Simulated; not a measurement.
# MgF2 (P4_2/mnm):Cl_F, thermodynamic levels from a 72-atom cell

Aim: at which Fermi levels does Cl_F in MgF2 (P4_2/mnm) change its charge? The model is a cell of 72 host atoms with 1 F taken out and 1 Cl put in.

Calculated with an electronic-structure code; place-levels on PBEsol runs: charge-transition levels and formation energies with image-charge correction and potential alignment at the atomic sites; PAW set soft_1.

### 1. Set-up

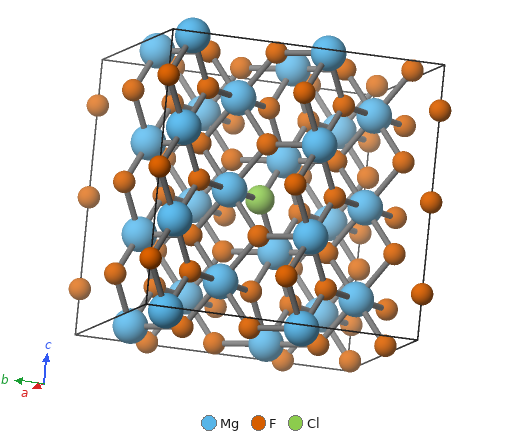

Start, viewed from a free direction; magnesium blue, fluorine orange, chlorine green. Bonds to atoms that aren't drawn are left out. Some periodic images of atoms are drawn too.

The cell holds 72 atoms: 24 Mg, 47 F and 1 Cl. Cell: a = 9.279 Å, b = 9.279 Å, c = 9.191 Å, α = 90.0°, β = 90.0°, γ = 90.0°. It derives from MgF2 (space group P4_2/mnm). Nearest the centre at fractional (0.402, 0.598, 0.500): Cl28 at 0.00 Å, Mg25 at 1.99 Å, Mg62 at 2.00 Å, Mg68 at 2.00 Å, F48 at 2.58 Å, F29 at 2.82 Å, F15 at 2.82 Å, F35 at 2.82 Å.

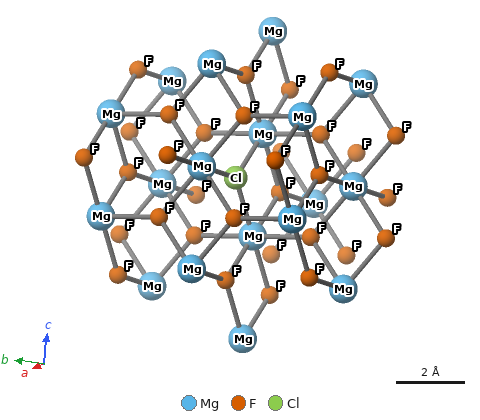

The atoms within 5 Å of the centre.

Screening for the image-charge correction: ε∞ = (2.03, 2.03, 2.06), ε0 = (5.73, 5.73, 4.84), from a response run on this crystal (DFPT, PBEsol) at that run's own cell.

The cell's shortest repeat is 9.2 Å.

### 2. What was run first

Levels follow from differences of total energies between charge states, each relaxed by itself.

Random displacements of about 0.05 Å break the site symmetry at the start, so that the relaxation can reach a distorted minimum if there is one. Forces are taken at one point at (¼, ¼, ¼). The cell holds 1 electron more than the neutral one, with a uniform background that keeps it neutral on the whole. The electron count is odd, so at least one spin is unpaired; this run locks the moment at 1 μB.

The sampling was tested on the host first: at the k-points planned (1x1x1 shifted 0.25 0.25 0.25) its energy lies 0.000 eV an atom from the dense-mesh value, under the bound of 0.02 eV set for this test; that bounds the host's error, not the defect's.

One of the inputs; charge, spin and start change from state to state.

Input file qm1_M1.relax/input.yaml:

```yaml
crystal:
  lattice:
    - [9.27873723, 0.0, 0.0]
    - [0.0, 9.27873723, 0.0]
    - [0.0, 0.0, 9.19092355]
  atoms:
    - { symbol: Mg, position: [0.25, 0.25, 0.16666667] }
    - { symbol: Mg, position: [0.0, 0.0, 0.0] }
[... 4 atom lines left out ...]
    - { symbol: Mg, position: [0.25, 0.25, 0.5] }
[... 1 atom line left out ...]
    - { symbol: F, position: [0.34826869, 0.34826869, 0.33333333] }
[... 2 atom lines left out ...]
    - { symbol: F, position: [0.09826869, 0.40173131, 0.5] }
[... 2 atom lines left out ...]
    - { symbol: F, position: [0.34826869, 0.34826869, 0.66666667] }
[... 3 atom lines left out ...]
    - { symbol: Mg, position: [0.25, 0.75, 0.16666667] }
[... 2 atom lines left out ...]
    - { symbol: F, position: [0.40173131, 0.59826869, 0.16666667] }
[... 2 atom lines left out ...]
    - { symbol: Mg, position: [0.25, 0.75, 0.5] }
[... 1 atom line left out ...]
    - { symbol: F, position: [0.34826869, 0.84826869, 0.33333333] }
    - { symbol: Cl, position: [0.40173131, 0.59826869, 0.5] }
    - { symbol: F, position: [0.15173131, 0.65173131, 0.33333333] }
[... 3 atom lines left out ...]
    - { symbol: F, position: [0.34826869, 0.84826869, 0.66666667] }
    - { symbol: F, position: [0.40173131, 0.59826869, 0.83333333] }
    - { symbol: F, position: [0.15173131, 0.65173131, 0.66666667] }
[... 12 atom lines left out ...]
    - { symbol: F, position: [0.59826869, 0.40173131, 0.5] }
[... 12 atom lines left out ...]
    - { symbol: Mg, position: [0.75, 0.75, 0.5] }
    - { symbol: Mg, position: [0.5, 0.5, 0.33333333] }
[... 2 atom lines left out ...]
    - { symbol: F, position: [0.65173131, 0.65173131, 0.33333333] }
    - { symbol: F, position: [0.59826869, 0.90173131, 0.5] }
[... 1 atom line left out ...]
    - { symbol: Mg, position: [0.5, 0.5, 0.66666667] }
[... 2 atom lines left out ...]
    - { symbol: F, position: [0.65173131, 0.65173131, 0.66666667] }
    - { symbol: F, position: [0.59826869, 0.90173131, 0.83333333] }
  host:
    repeats: [2, 2, 3]
    atoms:
      - { symbol: Mg, position: [0.5, 0.5, 0.5] }
      - { symbol: Mg, position: [0.0, 0.0, 0.0] }
      - { symbol: F, position: [0.69653738, 0.69653738, 0.0] }
      - { symbol: F, position: [0.80346262, 0.19653738, 0.5] }
      - { symbol: F, position: [0.30346262, 0.30346262, 0.0] }
      - { symbol: F, position: [0.19653738, 0.80346262, 0.5] }
total_charge: -1
basis:
  ecutwfc: 420
  xc_grid: 2
hamiltonian:
  xc: pbesol
  pseudopotentials: { kind: paw, paw: { folder: soft_1 }, xc_functional: pbe }
kpoints:
  mp_grid: { grid: [1, 1, 1], shift: [0.25, 0.25, 0.25] }
magnetization:
  spin_polarized: true
  initial_magnetization: 1
  spin_locking: { lock_magnetization: hard }
scf:
  occupations: { method: fixed }
  max_iter: 60
output:
  forces: true
  charged_corrections:
    epsilon: [2.03, 2.03, 2.06]
    static_epsilon: [5.73, 5.73, 4.84]
    defect_position: [0.401731, 0.598269, 0.5]
relax:
  f_tol: 0.02
  max_steps: 80
  random_displacement: { amplitude: 0.05, seed: 8615 }
checkpoint:
  write: "../qm1_M1.relax.run"
  compress: false
  write_wavefunctions: true
  write_every: 100000
```

The run is started by

```
> dft run input.yaml --threads 4 --pin off --max-ram 7536MiB --backend cpu --events-out ev --progress --plain --runs-dir out
```

Defect states can disperse in a cell of this size, so the energy is taken again at a 2×2×2 shifted mesh, on the relaxed structure.

The run of this state that the levels use, under PBEsol:

Input file qm1_M1.point/input.yaml:

```yaml
crystal:
  checkpoint: "../qm1_M1.relax.run"
  host: checkpoint
total_charge: -1
basis:
  ecutwfc: 420
  xc_grid: 2
hamiltonian:
  xc: pbesol
  pseudopotentials: { kind: paw, paw: { folder: soft_1 }, xc_functional: pbe }
kpoints:
  mp_grid: { grid: [2, 2, 2], shift: [0.5, 0.5, 0.5] }
magnetization:
  spin_polarized: true
  initial_magnetization: 1
  spin_locking: { lock_magnetization: hard }
scf:
  occupations: { method: fermi_dirac, width: 0.01 }
  max_iter: 60
output:
  forces: true
  eigenvalues: true
  charged_corrections:
    epsilon: [2.03, 2.03, 2.06]
    static_epsilon: [5.73, 5.73, 4.84]
    defect_position: [0.401731, 0.598269, 0.5]
  eigenstates: { localisation: true }
  populations: true
  efg: {}
  band_densities: [{ bands: [v1, v1] }, { bands: [c1, c1] }]
  write_density: true
  write_potential: true
  volumetric_format: npy
checkpoint:
  read: "../qm1_M1.relax.run"
  write: "../qm1_M1.point.run"
  compress: false
  write_wavefunctions: false
  write_every: 100000
```

Relaxations under PBEsol at one point at (¼, ¼, ¼); times on 4 threads of Arm Neoverse V1, shared host:

```csv
charge,moment (μB),occupations,outcome,steps,largest displacement against the far atoms (Å),time
−1,1,fixed,converged,5,0.34,2.2 min
0,0,fixed,converged,5,0.34,69 s
+1,1,fixed,converged,5,0.40,3 min
```

Single points under PBEsol at a 2×2×2 shifted mesh; times on 4 threads of Arm Neoverse V1, shared host:

```csv
charge,moment (μB),occupations,outcome,time
−1,1,fermi-dirac,converged,2.9 min
0,0,fermi-dirac,converged,78 s
+1,1,fermi-dirac,converged,3.3 min
```

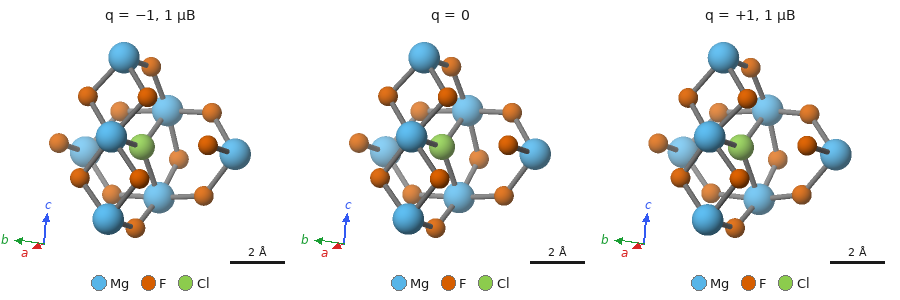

The structures near the centre after relaxation with PBEsol, by charge.

Distances (Å) from Cl28 to the nearest atoms after relaxation with PBEsol:

```csv
charge,moment (μB),1.,2.,3.,4.,5.,6.
−1,1,Mg 2.25,Mg 2.29,Mg 2.29,F 2.75,F 2.89,F 2.89
0,0,Mg 2.24,Mg 2.29,Mg 2.29,F 2.75,F 2.90,F 2.90
+1,1,Mg 2.30,Mg 2.37,Mg 2.37,F 2.74,F 2.81,F 2.81
```

### 3. Placing the levels, PBEsol

A charged cell interacts with its images and the background, and its potential has another zero than the host's. place-levels removes the first by a point-charge model, screened by the static dielectric constant since the ions have relaxed around the charge, and the second by comparing potentials at atoms far from the defect.

The host is a run of the defect-free crystal in the same cutoffs, grids and k-points, so that basis and sampling errors cancel in part in the differences. Its band edges come from a run of the primitive cell that searches the zone for them. The host is run in a cell of 18 atoms on a matching mesh. Chemical potentials are energies per atom of F (F2 molecule) and Cl (Cl2 molecule), run with the same functional and cutoff.

Input file levels.point.yaml:

```yaml
host:
  run: host.point.run
  levels_from: { run: edges.point.run }
states: [qm1_M1.point.run, q0.point.run, qp1_M1.point.run]
geometry_from:
  qm1_M1.point.run: qm1_M1.relax.run
  q0.point.run: q0.relax.run
  qp1_M1.point.run: qp1_M1.relax.run
  host.point.run: host.relax.run
chemical_potentials:
  F:
    energy: -797.650638
    dataset: "<sha256 of the dataset>"
  Cl:
    energy: -1060.712045
    dataset: "<sha256 of the dataset>"
epsilon: [2.03, 2.03, 2.06]
static_epsilon: [5.73, 5.73, 4.84]
vertical:
  - { from: qm1_M1.point.run, to: qm1_M1.point_neutral.run }
  - { from: qp1_M1.point.run, to: qp1_M1.point_neutral.run }
```

The run is started by

```
> dft place-levels levels.point.yaml -- --threads 4 --pin off --max-ram 7536MiB
```

Numbers of over 12 decimals in the logs are rounded to 6 here.

Log:

```text
[... repeated set-up lines and file paths are left out, and long positions are rounded to six places ...]
(+1/0) 0.265 eV above the valence edge, 6.622 eV under the conduction edge
(0/-1) 6.934 eV above the valence edge (+7.767 eV without the band-filling correction), in the conduction band
formation energy of charge +1: +3.348 eV with the Fermi level at the valence edge
formation energy of charge 0: +3.613 eV with the Fermi level at the valence edge
formation energy of charge -1: +10.547 eV with the Fermi level at the valence edge
vertical -1 to 0: no energy, since no alignment is typed
  the change from vertical[0].from (qm1_M1.point.run) to vertical[0].to (qm1_M1.point_neutral.run): by its potential at epsilon [2.03, 2.03, 2.06] it stands at 0.841 0.159 0.001, with an rms radius of about 6.5 Å (3.6 3.6 4.1 Å across the planes of the cell's [...]
vertical +1 to 0: no energy, since no alignment is typed
  the change from vertical[1].from (qp1_M1.point.run) to vertical[1].to (qp1_M1.point_neutral.run): by its potential at epsilon [2.03, 2.03, 2.06] it stands at 0.384 0.616 0.500, with an rms radius of about 2.1 Å (1.2 1.2 1.1 Å across the planes of the cell's [...]
  edges by pbesol of host.levels_from (edges.point.run), its mesh sampled to repeats of 27.57 Å (the valence edge +0.099 eV and the conduction edge -0.585 eV from those of the host's own run), gap 6.887 eV; the host is sampled to repeats of 26.12 Å
  the defect's cells are sampled to repeats of 26.12 Å, like sampling
  charge +1: -84692.6903 eV with its correction of +0.531 eV, at epsilon [5.73, 5.73, 4.84], aligned at sites: +0.1241 eV, mean over 39 atomic sites at or beyond 4.60 Å from the defect at [0.4017, 0.5983, 0.5000], with +0.000000 for the charge's moments and [...]
  charge 0: +0.000 eV for its dipole among its images, +0.000 omitted
  charge -1: -84680.2479 eV with its correction of +0.107 eV, at epsilon [5.73, 5.73, 4.84], aligned at sites: +0.2999 eV, mean over 39 atomic sites at or beyond 4.60 Å from the defect at [0.4017, 0.5983, 0.5000], with +0.000000 for the charge's moments and [...]
  of states[2] (qp1_M1.point.run): its displacements don't fall off away from the defect: farther atoms stand 0.065 Å off the host's places. [...]
  of states[1] (q0.point.run): its displacements don't fall off away from the defect: farther atoms stand 0.049 Å off the host's places. [...]
  of states[0] (qm1_M1.point.run): it parts from the run at its places by a charge that spreads by about 4.1 Å along one vector (1.6 Å or more is wide), by its potential at epsilon [2.03, 2.03, 2.06], taken for that of held ions (one typed too small widens [...]
  of vertical[0].from (qm1_M1.point.run): its displacements don't fall off away from the defect: farther atoms stand 0.051 Å off the host's places. [...]
  of vertical[0].to (qm1_M1.point_neutral.run): its displacements don't fall off away from the defect: farther atoms stand 0.051 Å off the host's places. [...]
  of vertical[1].from (qp1_M1.point.run): its displacements don't fall off away from the defect: farther atoms stand 0.065 Å off the host's places. [...]
  of vertical[1].to (qp1_M1.point_neutral.run): its displacements don't fall off away from the defect: farther atoms stand 0.065 Å off the host's places. [...]
```

The job ended after 0.39 s (4 threads of Arm Neoverse V1, shared host).

Levels between the charges placed, in eV above the valence top:

```csv
,gap (eV),(+1/0),(0/−1)
PBEsol,6.89,0.26,6.93
```

Corrections by state:

```csv
charge,moment (μB),image terms and alignment (eV),band filling (eV),ε used,"over the lowest of its charge, as the program ranks them, band filling apart (eV)"
+1,1.0,0.531,-,"principal values (4.84, 5.73, 5.73)",0.000
0,0.0,0.000,-,-,0.000
−1,1.0,0.107,-0.833,"principal values (4.84, 5.73, 5.73)",0.000
```

The charged structures listed were also run neutral, and place-levels reads from each pair, by the potential or the spins, how wide the charge is by which they differ; that can be the carrier of either run.

```csv
charge,rms radius (Å),spread where it is widest against the cell (Å),wide from (Å),reading
+1,2.1,1.24,1.61,narrow
−1,6.5,4.07,1.59,wide
```

The neutral runs of these pairs need not share the spin of the lowest neutral state, and very wide values only mean spread over the cell.

From the program's caveats on the states, each cut to its opening words:

- charge +1 (1 μB): its displacements don't fall off away from the defect: farther atoms stand 0.065 Å off the host's places
- charge 0: its displacements don't fall off away from the defect: farther atoms stand 0.049 Å off the host's places
- charge −1 (1 μB): it parts from the run at its places by a charge that spreads by about 4.1 Å along one vector (1.6 Å or more is wide), by its potential at epsilon [2.03, 2.03, [...]
- charge −1 (1 μB): a band-filling correction moves a carrier to the host's band edge, which changes its energy by -0.833 eV
- charge −1 (1 μB): its displacements don't fall off away from the defect: farther atoms stand 0.051 Å off the host's places
- charge −1 (1 μB): flagged: stability check not made

Chemical potentials of the elements' reference phases, run alike. Formation energy by charge state (elemental references; gap 6.89 eV):

```csv
charge,at valence top (eV),at conduction bottom (eV),correction included (eV)
+1,3.35,10.24,0.53
0,3.61,3.61,0.00
−1,10.55,3.66,-0.73
```

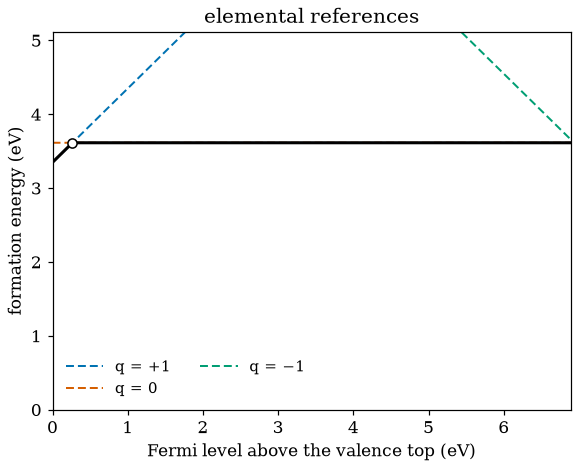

Formation energy against Fermi level; the thick line follows the lowest charge state and circles mark the transition levels.

Charge transition levels, in eV, zero at the valence-band top of the host:

```csv
,conduction bottom,valence top
Cl_F,6.89,0.00
```

```csv
,level,energy (eV)
Cl_F,(+1/0),0.26
Cl_F,(0/−1),6.93
```

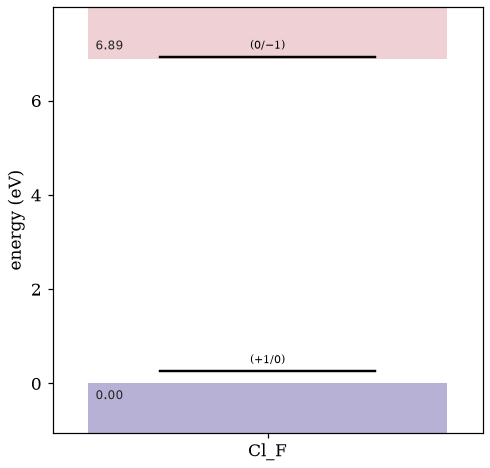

Charge transition levels. Shaded: valence and conduction bands.

### 4. Effect of the sampling

The relaxations' own energies give the levels at their sampling, for comparison.

Input file levels.relax_mesh.yaml:

```yaml
host:
  run: host.relax.run
  levels_from: { run: edges.relax.run }
states: [qm1_M1.relax.run, q0.relax.run, qp1_M1.relax.run]
chemical_potentials:
  F:
    energy: -797.650638
    dataset: "<sha256 of the dataset>"
  Cl:
    energy: -1060.712045
    dataset: "<sha256 of the dataset>"
```

The run is started by

```
> dft place-levels levels.relax_mesh.yaml -- --threads 4 --pin off --max-ram 7536MiB
```

Log:

```text
(+1/0) 0.262 eV above the valence edge, 6.625 eV under the conduction edge
[...]
formation energy of charge +1: +3.351 eV with the Fermi level at the valence edge
formation energy of charge 0: +3.613 eV with the Fermi level at the valence edge
formation energy of charge -1: +10.547 eV with the Fermi level at the valence edge
  edges by pbesol of host.levels_from (edges.relax.run), its mesh sampled to repeats of 27.57 Å (the valence edge +0.099 eV and the conduction edge -0.585 eV from those of the host's own run), gap 6.887 eV; the host is sampled to repeats of 13.06 Å
[... the lines on each state left out ...]
```

It took 0.14 s on 4 threads.

Levels between neighbouring charges, in eV above the valence top:

```csv
,gap (eV),(+1/0),(0/−1)
"one point at (¼, ¼, ¼)",6.89,0.26,6.93
a 2×2×2 shifted mesh,6.89,0.26,6.93
```

Going from one point at (¼, ¼, ¼) to a 2×2×2 shifted mesh moves the levels that carry no band-filling term by up to 0.00 eV and formation energies against the elements by up to 0.00 eV; band-filling terms, which differ between samplings, are in these energies.

### 5. Results

```
gap of the host                                                             : 6.89 eV (PBEsol)
level (plus 1/0)                                                            : 0.26 eV above the valence top
level (0/minus 1)                                                           : 6.93 eV above the valence top, past the conduction bottom (7.77 eV above the valence top without the band-filling term)
lowest of the charges placed, just above the valence top (0.02 eV)          : +1
lowest of the charges placed, just below the conduction bottom (0.02 eV)    : 0
lowest formation energy at mid-gap of the charges run, elemental references : 3.61 eV
```

Of the charges placed (−1, 0 and +1), the lowest changes at 0.26 eV (+1/0) above the valence top, in a gap of 6.89 eV. (+1/0) lies nearer to a band edge than the share of the finite-size correction in it (0.53 eV), and that correction holds for a localised charge alone. Charges above +1 were not placed, so these runs say nothing of levels that involve them. States placed: +1 at 1 μB; 0 at 0 μB; −1 at 1 μB. Other spin states or structures, where not listed, weren't placed. The program finds carriers beyond a band edge of the host and adds a band-filling term at charge −1 (-0.83 eV); steps to such a charge show no bound level, and a defect level inside a band would be read the same way. Cl is taken at its element; compounds, which aren't counted here, bound the chemical potentials and would shift these formation energies. Going from one point at (¼, ¼, ¼) to a 2×2×2 shifted mesh moves the levels that carry no band-filling term by up to 0.00 eV and formation energies against the elements by up to 0.00 eV; band-filling terms, which differ between samplings, are in these energies. What this leaves open: PBEsol makes the gap too small and tends to spread out bound carriers; where a gas molecule sets a chemical potential or the host's formation energy, its binding is uncorrected.

[Logs are printed without paths, hosts, clocks, repeated set-up lines and the standing remarks that a program may print on its own settings, such as how far it seeks lower states.]

[Hosts, paths, dates, database ids (printed as entryN), source tags and the programs' standing remarks are cut or masked in the printed files.]

[Where a table of states has a column of steps, it counts the stored structures, which are thinned; the runs took as many ionic steps or more.]

[A defect's name tells the site on which it was built; relaxed atoms can leave that site.]

[For some hosts the program warned that the k-mesh of the response run may be too coarse for force constants and the static dielectric constant; such warnings are not shown here.]
